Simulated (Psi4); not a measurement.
# B3LYP/6-31G(d) (Cartesian functions) run of CBrF3 (bromofluoroform)

What is the energy change on altering one bond length of CBrF3 (bromofluoroform) at B3LYP/6-31G* (Cartesian functions)? 

The results are computed with Psi4 1.11.

**The experiment to reproduce.**

From NIST CCCBDB, for the gas: dipole moment 0.64 D.

The runs below are set against these values where they give the same quantity.

**1. Starting point**

The species is CBrF3 (5 atoms), meant as a singlet with charge 0. As SMILES, `FC(F)(F)Br`. Geometry: relaxed at PBE0-D4/def2-TZVP.

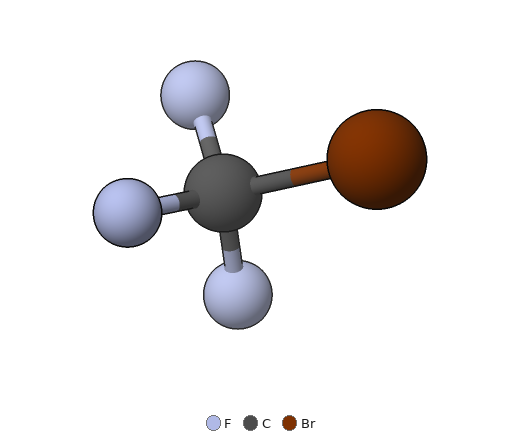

Viewed from a chosen angle; fluorine light blue, carbon dark grey, bromine brown.

**2. Energy and gradient at B3LYP/6-31G(d) (Cartesian functions)**

job.py reads:

```python
import psi4

psi4.set_memory(2200000000)
psi4.set_num_threads(1)
psi4.core.set_output_file('cbrf3.out', False)

geom = psi4.geometry("""
0 1
F      0.06991987     0.10202631     2.57469515
C      0.07710083    -0.17650042     0.09431623
F     -1.33002704    -2.15116973    -0.49775386
F      2.41786678    -0.60098960    -0.66096951
Br    -1.23486043     2.82665234    -1.51025022
units au
symmetry c1
""")

options = {'reference': 'rks', 'puream': False, 'e_convergence': 1e-09, 'd_convergence': 1e-08, 'scf_type': 'pk', 'dft_radial_points': 99, 'dft_spherical_points': 590}
psi4.set_options(options)

e = psi4.gradient("b3lyp/6-31G*", molecule=geom)
print('gradient / Eh bohr^-1')
print(e.np.round(6))
for k, v in sorted(psi4.core.scalar_variables().items()):
    print(f'{k:45s} {v:18.10f}')
```

Launch:

```console
$ python job.py
```

cbrf3.out:

```text
[...]
  Running in c1 symmetry.
[...]
  Nuclear repulsion =  368.321308414736336
[...]
  Multiplicity = 1
[...]
  Nalpha       = 34
  Nbeta        = 34
[...]
    Number of basis functions: 95
[...]
   @RKS iter   1: -2911.09717055879537   -1.17933e+00   1.79721e-02 DIIS/ADIIS
[...]
   @RKS iter  10: -2911.50037333795763   -2.72848e-11   9.35462e-09 DIIS
[...]
    Orbital Energies [Eh]
    ---------------------
    Doubly Occupied:
       1A   -482.886961     2A    -62.546090     3A    -56.367309
       4A    -56.363295     5A    -56.363294     6A    -24.760078
       7A    -24.760078     8A    -24.760077     9A    -10.494405
      10A     -8.733788    11A     -6.564760    12A     -6.550700
      13A     -6.550700    14A     -2.658228    15A     -2.654187
      16A     -2.654187    17A     -2.643039    18A     -2.643039
      19A     -1.351714    20A     -1.257996    21A     -1.257995
      22A     -0.836006    23A     -0.708781    24A     -0.622557
      25A     -0.622557    26A     -0.583738    27A     -0.491138
      28A     -0.491136    29A     -0.456407    30A     -0.456406
      31A     -0.430320    32A     -0.396743    33A     -0.318589
      34A     -0.318589
[...]
  @RKS Final Energy: -2911.50037333795763
   => Energetics <=
    Nuclear Repulsion Energy =            368.3213084147363361
    One-Electron Energy =               -4783.7102561422279905
    Two-Electron Energy =                1607.0555712152277010
    DFT Exchange-Correlation Energy =    -103.1669968256935732
    Empirical Dispersion Energy =           0.0000000000000000
    VV10 Nonlocal Energy =                  0.0000000000000000
    Total Energy =                      -2911.5003733379576261
[...]
 Multipole Moments:
 ------------------------------------------------------------------------------------
     Multipole            Electronic (a.u.)      Nuclear  (a.u.)        Total (a.u.)
 ------------------------------------------------------------------------------------
 L = 1.  Multiply by 2.5417464519 to convert [e a0] to [Debye]
 Dipole X            :         -1.9383106            1.9269298           -0.0113809
 Dipole Y            :          4.4368833           -4.4108287            0.0260546
 Dipole Z            :         -2.3705992            2.3566745           -0.0139247
 Magnitude           :                                                    0.0316586
[...]
  -Total Gradient:
     Atom            X                  Y                   Z
    ------   -----------------  -----------------  -----------------
       1        0.000449322973    -0.002267402342    -0.011400357689
       2       -0.000547433947     0.001255621069    -0.000671943280
       3        0.007151615815     0.008525307445     0.003327260240
       4       -0.010822585789     0.001094107538     0.004112196772
       5        0.003771049341    -0.008628253222     0.004609448611
[...]
```

Standard output:

```text
gradient / Eh bohr^-1
[[ 0.000449 -0.002267 -0.0114  ]
 [-0.000547  0.001256 -0.000672]
 [ 0.007152  0.008525  0.003327]
 [-0.010823  0.001094  0.004112]
 [ 0.003771 -0.008628  0.004609]]
CURRENT ENERGY                                  -2911.5003733380
CURRENT REFERENCE ENERGY                        -2911.5003733380
DD SOLVATION ENERGY                                 0.0000000000
DFT FUNCTIONAL TOTAL ENERGY                     -2911.5003733380
DFT TOTAL ENERGY                                -2911.5003733380
DFT VV10 ENERGY                                     0.0000000000
DFT XC ENERGY                                    -103.1669968257
GRID ELECTRONS ALPHA                               34.0000001074
GRID ELECTRONS BETA                                34.0000001074
GRID ELECTRONS TOTAL                               68.0000002148
NUCLEAR REPULSION ENERGY                          368.3213084147
ONE-ELECTRON ENERGY                             -4783.7102561422
PCM POLARIZATION ENERGY                             0.0000000000
PE ENERGY                                           0.0000000000
SCF ITERATION ENERGY                            -2911.5003733380
SCF ITERATIONS                                     10.0000000000
SCF TOTAL ENERGY                                -2911.5003733380
TWO-ELECTRON ENERGY                              1607.0555712152
XC GRID RADIAL POINTS                              99.0000000000
XC GRID SPHERICAL POINTS                          590.0000000000
XC GRID TOTAL POINTS                           276628.0000000000
```

Run time: 11 s. Hardware: 1 thread of Intel Xeon 6975P-C (Granite Rapids), shared host; peak memory 0.96 GiB.

**3. The distorted shape, same level**

cbrf3.xyz reads:

```xyz
5
CBrF3
F      0.260412     0.367511     1.456474
C      0.264212     0.220121     0.143914
F     -0.703820    -1.138350    -0.263400
F      1.502892    -0.004509    -0.255766
Br    -0.430048     1.809321    -0.705186
```

cbrf3_ase.py reads:

```python
import numpy as np
from ase.calculators.psi4 import Psi4
from ase.io import read

mol = read('cbrf3.xyz')
calc = Psi4(atoms=mol, method='b3lyp', basis='6-31G*', memory='2200MB', num_threads=1, charge=0, multiplicity=1, label='cbrf3')
calc.psi4.set_options({'puream': False, 'e_convergence': 1e-09, 'd_convergence': 1e-08, 'scf_type': 'pk', 'dft_radial_points': 99, 'dft_spherical_points': 590})
mol.calc = calc

forces = mol.get_forces()
print(f'energy: {mol.get_potential_energy():.6f} eV')
print('forces / eV A^-1')
print(np.round(forces, 5))
```

Launch:

```console
$ python cbrf3_ase.py
```

cbrf3.dat, cut to the lines that bear on the results:

```text
[...]
  Running in c1 symmetry.
[...]
  Nuclear repulsion =  351.662603009388931
[...]
  Multiplicity = 1
[...]
  Nalpha       = 34
  Nbeta        = 34
[...]
    Number of basis functions: 95
[...]
   @RKS iter   1: -2911.01275061417209   -1.47320e+00   1.81202e-02 ADIIS/DIIS
[...]
   @RKS iter  12: -2911.44731824647442    5.45697e-12   3.46056e-09 DIIS
[...]
  @RKS Final Energy: -2911.44731824647442
   => Energetics <=
    Nuclear Repulsion Energy =            351.6626030093889312
    One-Electron Energy =               -4750.3282568923996223
    Two-Electron Energy =                1590.2654195760226230
    DFT Exchange-Correlation Energy =    -103.0470839394863560
    Empirical Dispersion Energy =           0.0000000000000000
    VV10 Nonlocal Energy =                  0.0000000000000000
    Total Energy =                      -2911.4473182464744241
[...]
 Multipole Moments:
 ------------------------------------------------------------------------------------
     Multipole            Electronic (a.u.)      Nuclear  (a.u.)        Total (a.u.)
 ------------------------------------------------------------------------------------
 L = 1.  Multiply by 2.5417464519 to convert [e a0] to [Debye]
 Dipole X            :         -1.5279384            1.8146693            0.2867309
 Dipole Y            :          5.2124140           -4.5683673            0.6440467
 Dipole Z            :         -2.2413084            2.3094392            0.0681308
 Magnitude           :                                                    0.7082743
[...]
  -Total Gradient:
     Atom            X                  Y                   Z
    ------   -----------------  -----------------  -----------------
       1        0.008573294353     0.013539184115     0.011536998331
       2        0.028764540311     0.045929202741     0.010892161390
       3       -0.058445114168    -0.079850936447    -0.025063618167
       4        0.016181331526     0.011260731062     0.001043460488
       5        0.004938257492     0.009099604016     0.001604747590
[...]
```

On the terminal:

```text
energy: -79224.516866 eV
forces / eV A^-1
[[-0.44086 -0.69621 -0.59326]
 [-1.47913 -2.36177 -0.5601 ]
 [ 3.00537  4.1061   1.28882]
 [-0.83208 -0.57905 -0.05366]
 [-0.25394 -0.46792 -0.08252]]
```

It took 11 s on 1 thread of Intel Xeon 6975P-C (Granite Rapids), shared host; peak memory 0.99 GiB.

**4. Outcome**

Level: B3LYP/6-31G* (Cartesian functions).

| quantity | value |
| --- | --- |
| first shape: total energy | -2911.50037 Eh |
| first shape: dipole moment | 0.08 D |
| first shape: HOMO energy | -8.67 eV |
| first shape: LUMO energy | -0.99 eV |
| first shape: HOMO–LUMO gap | 7.68 eV |
| first shape: largest force on an atom | 0.598 eV/Å |
| distorted shape: total energy | -2911.44732 Eh |
| distorted shape: dipole moment | 1.80 D |
| distorted shape: HOMO energy | -9.02 eV |
| distorted shape: LUMO energy | -2.24 eV |
| distorted shape: HOMO–LUMO gap | 6.79 eV |
| distorted shape: largest force on an atom | 5.249 eV/Å |
| energy change with the C2–F3 bond stretched from 1.321 to 1.717 Å | 1.444 eV |

In words: With the C2–F3 bond stretched from 1.321 to 1.717 Å the energy rises by 1.44 eV (33 kcal/mol). The first shape isn't relaxed at this level, so the change isn't measured from a minimum. The largest force (first shape) is 0.60 eV/Å: the shape isn't a stationary point for this species at this level. The measured dipole moment is 0.64 D (NIST CCCBDB); the computed value is 0.56 D (87 %) too low.
